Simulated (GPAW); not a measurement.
# Core-hole calculation of the O K edge in NaHO (P2_1), part 3 of 3

Aim: the near-edge shape at the O K edge of NaHO (P2_1), and what the core hole does to it.

GPAW 26.7.0; X-ray absorption from dipole matrix elements to empty bands, plane-wave PAW LDA.

So far. Step 5 (Spectrum with FCH, O atom 3): The hole costs E(hole) − E(ground) = 531.86 eV, and the lowest empty level of the hole cell on the spectrum's mesh lies at 3.10 eV, which puts the zero at 534.96 eV. One term is added: -8.83 eV, since the hole is spin-paired here and a spin-polarised one costs that much less in the free atom (computed apart). The photon energy is then 526.13 eV.

### Step 8. Spectrum with FCH, O atom 3

A smaller cell brings the holes closer; here they are 3.3 Å apart.

Changed against the first core-hole run: supercell atoms from 12 to 6; the field's mesh follows (4×4×4 to 5×6×4).

Contents of xas.py:

```python
import numpy as np
from ase import Atoms
from ase.parallel import parprint, paropen
from gpaw import GPAW, PW, FermiDirac, Mixer, MixerDif, setup_paths
from gpaw.test import gen
setup_paths.insert(0, '.')
gen('O', name='fch1s', xcname='LDA', corehole=(1, 0, 1), write_xml=True)
from gpaw.mpi import world
world.barrier()

atoms = Atoms('Na2O2H2',
    cell=[[0, -3.3464428, 0],
     [-3.42586997, 0, 0],
     [1.57462326, 0, -5.05565968]],
    scaled_positions=[[0.70339665, 0.15946437, 0.30561917],
     [0.20339665, 0.84053563, 0.69438083],
     [0.72619729, 0.36532084, 0.76127584],
     [0.22619729, 0.63467916, 0.23872416],
     [0.57044606, 0.45879951, 0.92345621],
     [0.07044606, 0.54120049, 0.07654379]],
    pbc=True)
atoms.calc = calc = GPAW(legacy_gpaw=True, mode=PW(500, force_complex_dtype=True), xc='LDA', setups={2: 'fch1s'},
    kpts={'size': (5, 6, 4), 'gamma': True}, occupations=FermiDirac(0.02),
    charge=0, mixer=Mixer(0.1, 5, 50), maxiter=150,
    convergence={'density': 0.0001, 'eigenstates': 1e-6}, txt='scf.txt')
energy = atoms.get_potential_energy() + calc.get_reference_energy()
ef = calc.get_fermi_level()
out = dict(energy=energy, fermi=ef, forces=atoms.get_forces().tolist())
parprint(f'all-electron energy {energy:.4f} eV, Fermi level {ef:.4f} eV')
ev = np.array([[calc.get_eigenvalues(k, s) for k in range(len(calc.get_ibz_k_points()))] for s in range(calc.get_number_of_spins())])
out['homo'], out['lumo'], out['counts'] = ev[ev < ef].max(), ev[ev > ef].min(), sorted(set((ev < ef).sum((0, 2)).tolist()))
out['filled'] = (ev[:, 0] < ef).sum(1).tolist()

from ase.units import Ha
from gpaw.xas import dipole_matrix_elements
nb = int(calc.get_number_of_electrons() / 2) + 38
top = nb
nscf = calc.fixed_density(kpts={'size': (7, 7, 5), 'gamma': True},
    convergence={'eigenstates': 1.0}, txt='nscf.txt')
nscf.diagonalize_full_hamiltonian(nbands=nb)
cell = atoms.cell.array
ops = [cell.T @ U.T @ np.linalg.inv(cell.T) for U in nscf.wfs.kd.symmetry.op_scc]
filled = [14]  # bands filled in the ground state, by spin
E = np.arange(-6, 34, 0.1)
fwhm = np.interp(E, [4, 25], [0.9, 3.5])
Y, X, zero, highest = 0, 0, 1e9, 1e9
for spin in range(nscf.get_number_of_spins()):
    wfs = nscf.wfs
    mine = wfs.bd.get_slice()  # this rank's bands
    A = dipole_matrix_elements(wfs.setups[2])
    eps = np.zeros((wfs.kd.nibzkpts, nb))
    d = np.zeros((3, A.shape[1], wfs.kd.nibzkpts, nb), complex)
    for kpt in wfs.kpt_u:
        if kpt.s == spin and 2 in kpt.P_ani:
            eps[kpt.k, mine] = kpt.eps_n * Ha
            d[:, :, kpt.k, mine] = (kpt.weight * wfs.nspins / 2) ** 0.5 * np.inner(A, kpt.P_ani[2])
    world.sum(eps)
    world.sum(d)
    T = np.einsum('amkn,bmkn->abkn', d, d.conj()).real
    T = sum(np.einsum('ai,ijkn,bj->abkn', R, T, R) for R in ops) / len(ops)
    empty = np.ones_like(eps, bool) & (np.arange(nb) >= filled[spin])
    zero, highest = min(zero, eps[empty].min()), min(highest, eps[:, top - 1].min())
    lines = [(eps, T, empty)] if spin == 0 else lines + [(eps, T, empty)]
for eps, T, empty in lines:
    f = np.einsum('aakn->akn', T).reshape(3, -1)
    x = eps.ravel() - zero
    w = np.interp(x, E, fwhm) / 2.35482
    g = np.exp(-0.5 * ((E[:, None] - x) / w) ** 2) / (w * (2 * np.pi) ** 0.5)
    Y = Y + (f * empty.ravel()) @ g.T
    X = X + (f * ~empty.ravel()) @ g.T
out.update(E=E.round(2).tolist(), xas=Y.tolist(), xes=X.tolist(), zero=zero, valid=highest - zero, nk=len(eps), nb=nb)
for i in range(0, len(E), 10):
    parprint(f'{E[i]:7.2f}', *(f'{v:10.3e}' for v in Y[:, i]))
import json
with paropen('out.json', 'w') as f:
    json.dump(out, f)
```

Run with:

```sh
$ OMP_NUM_THREADS=1 mpirun -n 4 gpaw python xas.py
```

Numbers of over 12 decimals in the logs are rounded to 6 here.

The log of the run:

```text
Input parameters:
  convergence: {density: 0.0001,
                eigenstates: 1e-06}
  kpts: {gamma: True,
         size: (5, 6, 4)}
  maxiter: 150
  mixer: {backend: pulay,
          beta: 0.1,
          method: separate,
          nmaxold: 5,
          weight: 50}
  mode: {ecut: 500.0,
         force_complex_dtype: True,
         name: pw}
  occupations: {fixmagmom: False,
                name: fermi-dirac,
[...]
*p    :    -0.067100
*d    :     0.000000
--------------------------------

Diagonalizing with gridspacing h=0.050

state   all-electron     PAW
-------------------------------
2s:      -1.594915    -1.596334
2p:      -1.067100    -1.073375
*d:                   -0.060686
*f:                   -0.013559
-------------------------------
all-electron energy -12374.9784 eV, Fermi level 1.2395 eV
[...]
32.00  3.703e-05  4.923e-05  4.007e-05
  33.00  3.928e-05  4.754e-05  4.065e-05
[key lines of the parts left out:]
Converged after 13 iterations.
Dipole moment: (0.355725, 1.532300, -0.762964) |e|*Ang
Free energy:    -48.154013
Fermi level: 1.23949
```

Elapsed: 2.7 min, on 4 MPI ranks of AMD EPYC 7R43, shared host; peak memory 0.43 GiB.

These settings depart from the first run's and aren't meant as converged.

Against the first run the r.m.s. difference is 11 %. The highest intensity below 16 eV goes from 5.8 eV (2.49) to 5.9 eV (2.64).

```
E (eV)  first run  this run
  -2.0       0.00      0.00
  -0.5       0.00      0.00
   1.0       0.22      0.19
   2.5       0.88      0.80
   4.0       1.82      1.53
   5.5       2.40      2.40
   7.0       1.54      1.86
   8.5       0.69      0.72
  10.0       0.61      0.64
  11.5       0.71      0.72
  13.0       0.87      0.94
  14.5       0.84      0.91
  16.0       0.72      0.75
  17.5       0.72      0.72
  19.0       0.94      0.93
  20.5       1.04      1.06
  22.0       0.94      0.96
  23.5       0.86      0.88
  25.0       0.81      0.81
  26.5       0.68      0.69
  28.0       0.54      0.56
  29.5       0.53      0.53
  31.0       0.61      0.60
```

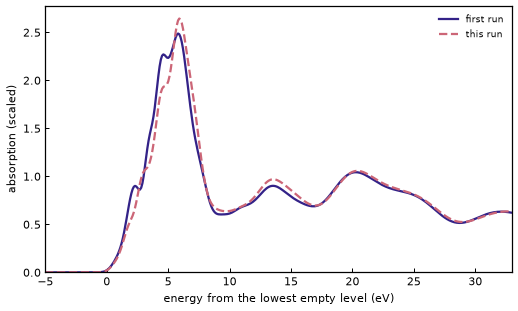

This run beside the first core-hole run.

### Step 9. Spectrum with FCH, O atom 3

Another set-up is tried: mixing parameter to 0.9 and limit of SCF steps to 50.

xas.py: that of step 8 with these lines changed.

```diff
@@ -10,16 +10,22 @@
 
-atoms = Atoms('Na2O2H2',
-    cell=[[0, -3.3464428, 0],
-     [-3.42586997, 0, 0],
-     [1.57462326, 0, -5.05565968]],
-    scaled_positions=[[0.70339665, 0.15946437, 0.30561917],
-     [0.20339665, 0.84053563, 0.69438083],
-     [0.72619729, 0.36532084, 0.76127584],
-     [0.22619729, 0.63467916, 0.23872416],
-     [0.57044606, 0.45879951, 0.92345621],
-     [0.07044606, 0.54120049, 0.07654379]],
+atoms = Atoms('Na4O4H4',
+    cell=[[-3.42586997, 3.3464428, 0],
+     [-3.42586997, -3.3464428, 0],
+     [1.85124672, 0, 5.05565968]],
+    scaled_positions=[[0.07522427, 0.77862093, 0.69438083],
+     [0.57522427, 0.27862093, 0.69438083],
+     [0.47137907, 0.67477572, 0.30561917],
+     [0.97137907, 0.17477572, 0.30561917],
+     [0.93892385, 0.66512115, 0.23872416],
+     [0.43892385, 0.16512114, 0.23872416],
+     [0.58487886, 0.81107615, 0.76127584],
+     [0.08487885, 0.31107615, 0.76127584],
+     [0.98244862, 0.55289468, 0.07654379],
+     [0.48244862, 0.05289468, 0.07654379],
+     [0.69710532, 0.76755138, 0.92345621],
+     [0.19710532, 0.26755138, 0.92345621]],
     pbc=True)
-atoms.calc = calc = GPAW(legacy_gpaw=True, mode=PW(500, force_complex_dtype=True), xc='LDA', setups={2: 'fch1s'},
-    kpts={'size': (5, 6, 4), 'gamma': True}, occupations=FermiDirac(0.02),
-    charge=0, mixer=Mixer(0.1, 5, 50), maxiter=150,
+atoms.calc = calc = GPAW(legacy_gpaw=True, mode=PW(500, force_complex_dtype=True), xc='LDA', setups={4: 'fch1s'},
+    kpts={'size': (4, 4, 4), 'gamma': True}, occupations=FermiDirac(0.02),
+    charge=0, mixer=Mixer(0.9, 5, 50), maxiter=50,
     convergence={'density': 0.0001, 'eigenstates': 1e-6}, txt='scf.txt')
@@ -35,10 +41,9 @@
 from gpaw.xas import dipole_matrix_elements
-nb = int(calc.get_number_of_electrons() / 2) + 38
-top = nb
-nscf = calc.fixed_density(kpts={'size': (7, 7, 5), 'gamma': True},
-    convergence={'eigenstates': 1.0}, txt='nscf.txt')
-nscf.diagonalize_full_hamiltonian(nbands=nb)
+nb = int(calc.get_number_of_electrons() / 2) + 72
+top, nb = nb, nb + 8 + nb // 12
+nscf = calc.fixed_density(kpts={'size': (3, 3, 3), 'gamma': True}, nbands=nb,
+    convergence={'bands': top, 'eigenstates': 5e-3}, maxiter=60, txt='nscf.txt')
 cell = atoms.cell.array
 ops = [cell.T @ U.T @ np.linalg.inv(cell.T) for U in nscf.wfs.kd.symmetry.op_scc]
-filled = [14]  # bands filled in the ground state, by spin
+filled = [28]  # bands filled in the ground state, by spin
 E = np.arange(-6, 34, 0.1)
@@ -49,3 +54,3 @@
     mine = wfs.bd.get_slice()  # this rank's bands
-    A = dipole_matrix_elements(wfs.setups[2])
+    A = dipole_matrix_elements(wfs.setups[4])
     eps = np.zeros((wfs.kd.nibzkpts, nb))
@@ -53,5 +58,5 @@
     for kpt in wfs.kpt_u:
-        if kpt.s == spin and 2 in kpt.P_ani:
+        if kpt.s == spin and 4 in kpt.P_ani:
             eps[kpt.k, mine] = kpt.eps_n * Ha
-            d[:, :, kpt.k, mine] = (kpt.weight * wfs.nspins / 2) ** 0.5 * np.inner(A, kpt.P_ani[2])
+            d[:, :, kpt.k, mine] = (kpt.weight * wfs.nspins / 2) ** 0.5 * np.inner(A, kpt.P_ani[4])
     world.sum(eps)
```

The log of the run:

```text
Input parameters:
  convergence: {density: 0.0001,
                eigenstates: 1e-06}
  kpts: {gamma: True,
         size: (4, 4, 4)}
  maxiter: 50
  mixer: {backend: pulay,
          beta: 0.9,
          method: separate,
          nmaxold: 5,
          weight: 50}
  mode: {ecut: 500.0,
         force_complex_dtype: True,
         name: pw}
  occupations: {fixmagmom: False,
                name: fermi-dirac,
[...]
*p    :    -0.067100
*d    :     0.000000
--------------------------------

Diagonalizing with gridspacing h=0.050

state   all-electron     PAW
-------------------------------
2s:      -1.594915    -1.596334
2p:      -1.067100    -1.073375
*d:                   -0.060686
*f:                   -0.013559
-------------------------------
all-electron energy -25281.4671 eV, Fermi level 2.6576 eV
[...]
32.00  4.114e-05  5.406e-05  4.109e-05
  33.00  4.326e-05  5.087e-05  4.055e-05
[key lines of the parts left out:]
Converged after 10 iterations.
Dipole moment: (-0.220353, 2.363275, -0.765834) |e|*Ang
Free energy:    -77.151508
Fermi level: 2.65763
```

The job ended after 29 s (4 MPI ranks; peak memory 0.29 GiB).

The risk here was that the mixing parameter is far too large, yet the run reaches the same energy as before to within 5 meV: the setting changed the path, not the result.

This run also has another mesh (3×3×3 against 5×5×5), so the 18 % r.m.s. difference can't be laid on the changed setting alone. The highest intensity below 16 eV goes from 5.8 eV (2.49) to 5.8 eV (2.98).

### Step 10. With and without the hole

Both curves are counted from their own zero, so only the shift of weight within the empty states shows.

```
E (eV)  no hole   FCH
  -2.0     0.00  0.00
  -1.0     0.00  0.00
   0.0     0.01  0.02
   1.0     0.15  0.22
   2.0     0.45  0.82
   3.0     0.69  1.00
   4.0     1.12  1.82
   5.0     1.21  2.23
   6.0     2.02  2.45
   7.0     2.45  1.54
   8.0     1.77  0.93
   9.0     1.05  0.61
  10.0     0.88  0.61
  11.0     0.88  0.68
  12.0     0.88  0.75
  13.0     1.02  0.87
  14.0     0.97  0.88
  15.0     0.85  0.79
  16.0     0.75  0.72
  17.0     0.67  0.69
  18.0     0.72  0.78
  19.0     0.89  0.94
  20.0     1.06  1.04
  21.0     1.10  1.02
  22.0     1.05  0.94
  23.0     0.97  0.88
  24.0     0.93  0.84
  25.0     0.89  0.81
  26.0     0.82  0.73
  27.0     0.71  0.62
  28.0     0.60  0.54
  29.0     0.55  0.52
  30.0     0.56  0.56
  31.0     0.61  0.61
  32.0     0.65  0.63
```

With each curve scaled to its own mean, the area from −2 to 6 eV with the hole is 7.5 against 4.5, and the centre of weight from −1 to 20 eV moves by -0.7 eV, while the pattern of peaks shifts by -1.4 eV: the hole pulls the absorber's empty states down.

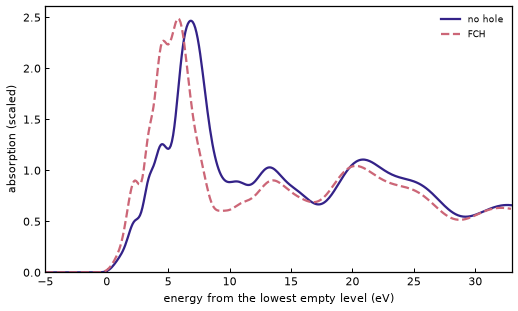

The O K edge with and without the core hole, each from its own zero; the highest intensity below 16 eV lies at 5.8 eV with the hole.

### Step 11. Outcome

```json
{
 "absorber and edge": "O K, atom 3 of the ground-state input (counted from 1)",
 "surroundings": "1 H at 0.97 Å, 3 Na at 2.30 to 2.38 Å and 2 Na at 2.46 to 2.49 Å (6-fold, site symmetry 1)",
 "highest intensity below 16 eV": "5.8 eV above the zero, height 2.49",
 "photon energy of the zero, with the added terms": "526.1 eV (raw 535.0 eV; LDA puts this hole about 4 eV below PBE, itself good to a few eV)"
}
```

What this shows: The O K edge of atom 3, with 1 H at 0.97 Å, 3 Na at 2.30 to 2.38 Å and 2 Na at 2.46 to 2.49 Å (6-fold, site symmetry 1), has its highest intensity of the first 16 eV at 5.8 eV above the zero, near 532 eV in photon energy (LDA puts this hole about 4 eV below PBE, itself good to a few eV), 2.5 times the mean level of the first 20 eV (Gaussian full width 0.9 eV up to 4 eV, rising linearly to 3.5 eV at 25 eV). With each curve scaled to its own mean, the area from −2 to 6 eV with the hole is 7.5 against 4.5, and the centre of weight from −1 to 20 eV moves by -0.7 eV, while the pattern of peaks shifts by -1.4 eV: the hole pulls the absorber's empty states down. The neutral-cell energy lies +1.2 eV from the charged-cell zero, a gap made of the charged-cell error and of where the added electron settles. A cell with holes 3.3 Å apart changes the curve by 11 % r.m.s. (7 % after the best shift). At the O K edge of atom 3 polarisation matters most near 5.4 eV, where the curves differ by 2.3 on this scale. The holes are only 4.8 Å apart, so the shape is probably not converged with cell size; no larger cell was run here. The mesh is coarse (0.27 Å⁻¹ between points), so small maxima may be mesh ripples. The structure is a computed Materials Project entry and may be a hypothetical form.

[Banner, clock and machine lines of the logs are left out without a mark of their own.]

[Logs are printed without paths, hosts, clocks, repeated set-up lines and the standing remarks that a program may print on its own settings, such as how far it seeks lower states.]

[Hosts, paths, dates, database ids (printed as entryN), source tags and the programs' standing remarks are cut or masked in the printed files.]

[Lists of maxima count a maximum above −3 eV only where it reaches 4 % of the highest in the window and stands out from its surroundings by 2 % of it (1.5 % where it reaches 55 %); shoulders and weaker maxima are passed over, and of the rest the first, up to two pre-edge ones and the few strongest are named.]
